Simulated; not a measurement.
# C₅H₈: one molecule under many settings, part 2 of 2

Gaussian basis; the settings change from run to run.

## 7. r2SCANh/cc-pVDZ

Options: multiplicity 3, a grid of angular degree 47, a point charge of 1.00 e beside it, D3(BJ) dispersion.

in.yaml reads:

```yaml
crystal:
  periodic: [false, false, false]
  atoms:
    - {symbol: C, position_ang: [-0.759029, 2.042952, -1.520873]}
    - {symbol: C, position_ang: [-0.502280, 1.414037, -0.374132]}
    - {symbol: C, position_ang: [-0.026809, 0.051100, -0.276888]}
    - {symbol: C, position_ang: [0.227078, -0.570345, 0.876574]}
    - {symbol: C, position_ang: [0.715635, -1.968284, 1.005498]}
    - {symbol: H, position_ang: [-0.620180, 1.549282, -2.477430]}
    - {symbol: H, position_ang: [-1.114330, 3.065719, -1.540761]}
    - {symbol: H, position_ang: [-0.652531, 1.940143, 0.566675]}
    - {symbol: H, position_ang: [0.126671, -0.482387, -1.213983]}
    - {symbol: H, position_ang: [0.067760, -0.021190, 1.803634]}
    - {symbol: H, position_ang: [0.017500, -2.578233, 1.588433]}
    - {symbol: H, position_ang: [0.846496, -2.438444, 0.029122]}
    - {symbol: H, position_ang: [1.674007, -2.004340, 1.534152]}
basis:
  gaussian: {orbitals: cc-pVDZ, final_grid: {core_spheres: 20, valence_spheres: 16, degree: 47}, point_charges: [{charge: 1.00, position_ang: [5.005, -0.584, 0.221]}]}
magnetization: {spin_polarized: true, initial_magnetization: 2}
hamiltonian: {xc: {name: r2SCANh}, dispersion: d3bj}
```

Launch:

```bash
$ dft run in.yaml --threads 4 --pin off --events-out ev --progress --plain --max-ram 10444MiB
```

Log, cut to the lines that bear on the results:

```text
Warning: the engine holds no damping parameters fitted to this dispersion correction and functional, so the run takes those fitted to r2scanh beside the three-body term, which d3bj leaves out (hamiltonian.dispersion, under Limitations)
Functional definition: r2SCANh
  name "r2SCANh"
  cite "Bursch, Neugebauer, Ehlert & Grimme, J. Chem. Phys. 156, 134105 (2022) doi:10.1063/5.0086040"
  cite "Furness, Kaplan, Ning, Perdew & Sun, J. Phys. Chem. Lett. 11, 8208 (2020) doi:10.1021/acs.jpclett.0c02405"
  cite "Furness, Kaplan, Ning, Perdew & Sun, J. Phys. Chem. Lett. 11, 9248 (2020) doi:10.1021/acs.jpclett.0c03077"
  parent r2scan
[...]
1364 factors; their error is unknown
[...]
mean field -5308.28755224 eV, -195.0759694582 hartree, gradient 2.4e-5 eV, S^2 2.009439; 2 other end points of the search recorded, 0 dependent functions left out
reference -5308.28756281 eV, -195.0759698468 hartree; 20, 18 occupied and 90, 92 virtual orbitals, 1364 factors
Total energy: -5308.35864336 eV, -195.0785820087 hartree
```

It took 6 s on 4 threads of Arm Neoverse V2, shared host; peak memory 0.39 GiB.

⟨S²⟩ 2.009.

## 8. B97/def2-TZVPD

Options: a grid of angular degree 11, a point charge of 2.00 e beside it.

Changes to in.yaml since step 7:

```diff
@@ -17,4 +17,3 @@
 basis:
-  gaussian: {orbitals: cc-pVDZ, final_grid: {core_spheres: 20, valence_spheres: 16, degree: 47}, point_charges: [{charge: 1.00, position_ang: [5.005, -0.584, 0.221]}]}
-magnetization: {spin_polarized: true, initial_magnetization: 2}
-hamiltonian: {xc: {name: r2SCANh}, dispersion: d3bj}
+  gaussian: {orbitals: def2-TZVPD, final_grid: {core_spheres: 5, valence_spheres: 4, degree: 11}, point_charges: [{charge: 2.00, position_ang: [5.153, -0.314, -0.163]}]}
+hamiltonian: {xc: {name: B97}}
```

Same command.

Log, cut to the lines that bear on the results:

```text
Functional definition: B97
  name "B97"
  cite "Becke, J. Chem. Phys. 107, 8554 (1997) doi:10.1063/1.475007"
[...]
      + integral(e_c_pw_opposite_spin*poly(b97_u_opposite, cos0, cos1, cos2))
1278 factors; their error is unknown
[...]
mean field -5315.27850262 eV, -195.3328821460 hartree, gradient 5.2e-5 eV, S^2 0.000000; 0 other end points of the search recorded, 0 dependent functions left out
reference -5315.27852651 eV, -195.3328830240 hartree; 19, 19 occupied and 238, 238 virtual orbitals, 1278 factors
Total energy: -5315.27852651 eV, -195.3328830240 hartree
```

Run time: 2 s. Hardware: 4 threads of Arm Neoverse V2, shared host; peak memory 0.43 GiB.

## 9. wB97X-V/def2-mTZVPP

Set apart from the defaults: atoms shaken by 0.08 Å, high accuracy.

in.yaml reads:

```yaml
crystal:
  periodic: [false, false, false]
  atoms:
    - {symbol: C, position_ang: [-0.677491, 2.130398, -1.453745]}
    - {symbol: C, position_ang: [-0.622633, 1.457608, -0.093638]}
    - {symbol: C, position_ang: [-0.105473, 0.040967, -0.183781]}
    - {symbol: C, position_ang: [0.376622, -0.574029, 0.886813]}
    - {symbol: C, position_ang: [0.725728, -1.920402, 1.009195]}
    - {symbol: H, position_ang: [-0.594234, 1.623544, -2.422737]}
    - {symbol: H, position_ang: [-0.939707, 3.080211, -1.740335]}
    - {symbol: H, position_ang: [-0.703347, 1.879517, 0.462632]}
    - {symbol: H, position_ang: [0.102807, -0.543661, -1.325084]}
    - {symbol: H, position_ang: [0.021348, -0.008019, 1.720471]}
    - {symbol: H, position_ang: [0.090500, -2.568744, 1.635513]}
    - {symbol: H, position_ang: [0.858056, -2.325325, 0.040902]}
    - {symbol: H, position_ang: [1.579951, -2.074357, 1.425262]}
basis:
  gaussian: {orbitals: def2-mTZVPP}
hamiltonian: {xc: {name: wB97X-V}}
accuracy: high
output: {forces: true}
```

Same command.

Log, cut to the lines that bear on the results:

```text
Functional definition: wB97X-V
  name "wB97X-V"
  cite "Mardirossian & Head-Gordon, Phys. Chem. Chem. Phys. 16, 9904 (2014) doi:10.1039/C3CP54374A"
  cite "Becke, J. Chem. Phys. 107, 8554 (1997) doi:10.1063/1.475007"
  cite "Vydrov & Van Voorhis, J. Chem. Phys. 133, 244103 (2010) doi:10.1063/1.3521275"
[...]
      + integral(e_c_pw_opposite_spin*poly(b97_u_opposite, cos0, cos1)) + vv10(b, c)
3087 factors; integrals over basis functions are off by at most 2.3e-8 eV
451 factors; integrals over basis functions are off by at most 2.5e-9 eV
[...]
mean field -5305.69270458 eV, -194.9806105657 hartree, gradient 5.4e-8 eV, S^2 0.000000; 0 other end points of the search recorded, 0 dependent functions left out
[...]
reference -5305.69270440 eV, -194.9806105590 hartree; 19, 19 occupied and 116, 116 virtual orbitals, 3087 factors
Total energy: -5305.69270440 eV, -194.9806105590 hartree
[...]
Atom 3 at     0.376622    -0.574029     0.886813 Å, force    -3.026314     2.845414     0.123568 eV/Å
Atom 4 at     0.725728    -1.920402     1.009195 Å, force    -3.313969    -2.367711    -1.339542 eV/Å
Atom 5 at    -0.594234     1.623544    -2.422737 Å, force     0.437530    -0.937326     0.739810 eV/Å
Atom 6 at    -0.939707     3.080211    -1.740335 Å, force    -0.734525     2.894674     0.703551 eV/Å
Atom 7 at    -0.703347     1.879517     0.462632 Å, force    -5.441278    27.400875    37.846286 eV/Å
Atom 8 at     0.102807    -0.543661    -1.325084 Å, force    -1.026016     2.214228     3.393446 eV/Å
Atom 9 at     0.021348    -0.008019     1.720471 Å, force     0.609020     0.165687     1.472158 eV/Å
Atom 10 at     0.090500    -2.568744     1.635513 Å, force    -0.564454     0.411314    -0.435051 eV/Å
Atom 11 at     0.858056    -2.325325     0.040902 Å, force    -0.269693    -0.911477    -1.281665 eV/Å
Atom 12 at     1.579951    -2.074357     1.425262 Å, force     6.036569    -0.619762     2.951090 eV/Å
Dipole moment:     0.033223    -0.105127     0.051876 e Å
```

Wall time 26 s (4 threads of Arm Neoverse V2, shared host); peak memory 0.82 GiB.

Largest force 53.083 eV/Å, dipole 0.59 D.

## 10. PBE0/def2-mTZVP

Set apart from the defaults: coordinates scaled by 0.92, D3(BJ) with three-body dispersion.

in.yaml reads:

```yaml
crystal:
  periodic: [false, false, false]
  atoms:
    - {symbol: C, position_ang: [-0.698307, 1.879516, -1.399203]}
    - {symbol: C, position_ang: [-0.462097, 1.300914, -0.344201]}
    - {symbol: C, position_ang: [-0.024664, 0.047012, -0.254737]}
    - {symbol: C, position_ang: [0.208912, -0.524717, 0.806448]}
    - {symbol: C, position_ang: [0.658384, -1.810821, 0.925058]}
    - {symbol: H, position_ang: [-0.570566, 1.425339, -2.279236]}
    - {symbol: H, position_ang: [-1.025183, 2.820461, -1.417500]}
    - {symbol: H, position_ang: [-0.600329, 1.784931, 0.521341]}
    - {symbol: H, position_ang: [0.116537, -0.443796, -1.116864]}
    - {symbol: H, position_ang: [0.062340, -0.019495, 1.659343]}
    - {symbol: H, position_ang: [0.016100, -2.371975, 1.461358]}
    - {symbol: H, position_ang: [0.778776, -2.243368, 0.026792]}
    - {symbol: H, position_ang: [1.540087, -1.843993, 1.411420]}
basis:
  gaussian: {orbitals: def2-mTZVP}
hamiltonian: {xc: {name: PBE0}, dispersion: d3bjatm}
output: {forces: true}
```

Same command.

Log, cut to the lines that bear on the results:

```text
Functional definition: PBE0
  name "PBE0"
  cite "Adamo & Barone, J. Chem. Phys. 110, 6158 (1999) doi:10.1063/1.478522"
  cite "Perdew, Burke & Ernzerhof, Phys. Rev. Lett. 77, 3865 (1996) doi:10.1103/PhysRevLett.77.3865"
  parent pbe
[...]
1165 factors; integrals over basis functions are off by at most 9.8e-4 eV
[...]
mean field -5306.45517085 eV, -195.0086306844 hartree, gradient 1.2e-5 eV, S^2 0.000000; 0 other end points of the search recorded, 0 dependent functions left out
[...]
reference -5306.45520466 eV, -195.0086319268 hartree; 19, 19 occupied and 100, 100 virtual orbitals, 1165 factors
Total energy: -5306.67379585 eV, -195.0166650049 hartree
Atom 0 at    -0.698307     1.879516    -1.399203 Å, force    -1.014115     2.531116    -4.051045 eV/Å
Atom 1 at    -0.462097     1.300914    -0.344201 Å, force     0.250199    -0.380331     3.484458 eV/Å
[...]
Atom 3 at     0.208912    -0.524717     0.806448 Å, force     0.615036    -1.416067     3.712663 eV/Å
Atom 4 at     0.658384    -1.810821     0.925058 Å, force     0.381402    -1.076571     0.236636 eV/Å
Atom 5 at    -0.570566     1.425339    -2.279236 Å, force     0.465061    -1.692622    -3.585655 eV/Å
Atom 6 at    -1.025183     2.820461    -1.417500 Å, force    -1.328313     3.808639    -0.252285 eV/Å
Atom 7 at    -0.600329     1.784931     0.521341 Å, force    -0.552604     1.929972     3.445205 eV/Å
Atom 8 at     0.116537    -0.443796    -1.116864 Å, force     0.555652    -1.934208    -3.417317 eV/Å
Atom 9 at     0.062340    -0.019495     1.659343 Å, force    -0.571178     1.976592     3.399798 eV/Å
Atom 10 at     0.016100    -2.371975     1.461358 Å, force    -2.321834    -2.246038     2.032870 eV/Å
Atom 11 at     0.778776    -2.243368     0.026792 Å, force     0.508483    -1.786223    -3.363273 eV/Å
Atom 12 at     1.540087    -1.843993     1.411420 Å, force     3.326972    -0.288976     1.847293 eV/Å
Dipole moment:     0.043632    -0.115976     0.103980 e Å
```

It took 1.5 s on 4 threads of Arm Neoverse V2, shared host.

Largest force 4.883 eV/Å, dipole 0.78 D.

## 11. All runs side by side

| level | charge | multiplicity | geometry | functions | energy (eV) | time |
| --- | --- | --- | --- | --- | --- | --- |
| LC-wPBE/pcseg-2 | 0 | 1 | relaxed | 262 | -5312.820 | 2.9 s |
| PBE0/aug-pcseg-2 | 0 | 1 | relaxed | 414 | -5309.868 | 15 s |
| r2SCAN50/aug-cc-pVTZ | 1 | 2 | relaxed | 414 | -5303.891 | 19 s |
| PBE/aug-cc-pVTZ | 1 | 2 | shaken | 414 | -5298.880 | 12 s |
| revPBE/ANO-RCC-VTZP | 1 | 2 | relaxed | 262 | -5309.661 | 7.5 s |
| r2SCANh/cc-pVDZ | 0 | 3 | relaxed, point charge | 110 | -5308.359 | 6 s |
| B97/def2-TZVPD | 0 | 1 | relaxed, point charge | 257 | -5315.279 | 2 s |
| wB97X-V/def2-mTZVPP | 0 | 1 | shaken | 135 | -5305.693 | 26 s |
| PBE0/def2-mTZVP | 0 | 1 | scaled | 119 | -5306.674 | 1.5 s |

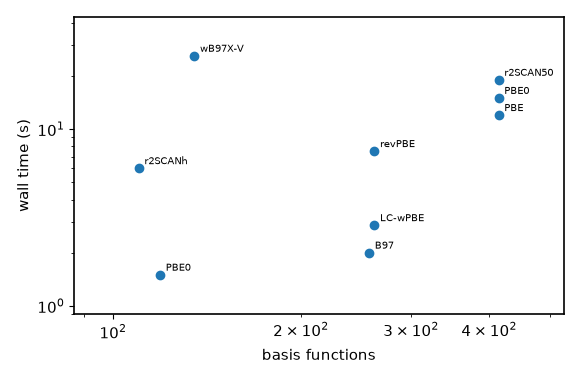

Wall time against the number of basis functions (shared host).

## 12. What came out

What follows sums up all 2 parts.

| quantity | value |
| --- | --- |
| runs | 9 |
| quickest | PBE0/def2-mTZVP, 1.5 s |
| slowest | wB97X-V/def2-mTZVPP, 26 s |
| spread of total energies, same state and geometry | 3.0 eV |

What this shows: wB97X-V/def2-mTZVPP took 17 times as long as PBE0/def2-mTZVP. The jobs differ in tasks and options as well as level. Total energies at one charge and spin differ by 3 eV between levels, so only differences within one level mean anything. At the PBE0-D4/def2-TZVP geometry and in the same state, runs without warnings or point charges leave forces up to 0.74 eV/Å (LC-wPBE/pcseg-2), against 53.1 eV/Å where the atoms were moved.
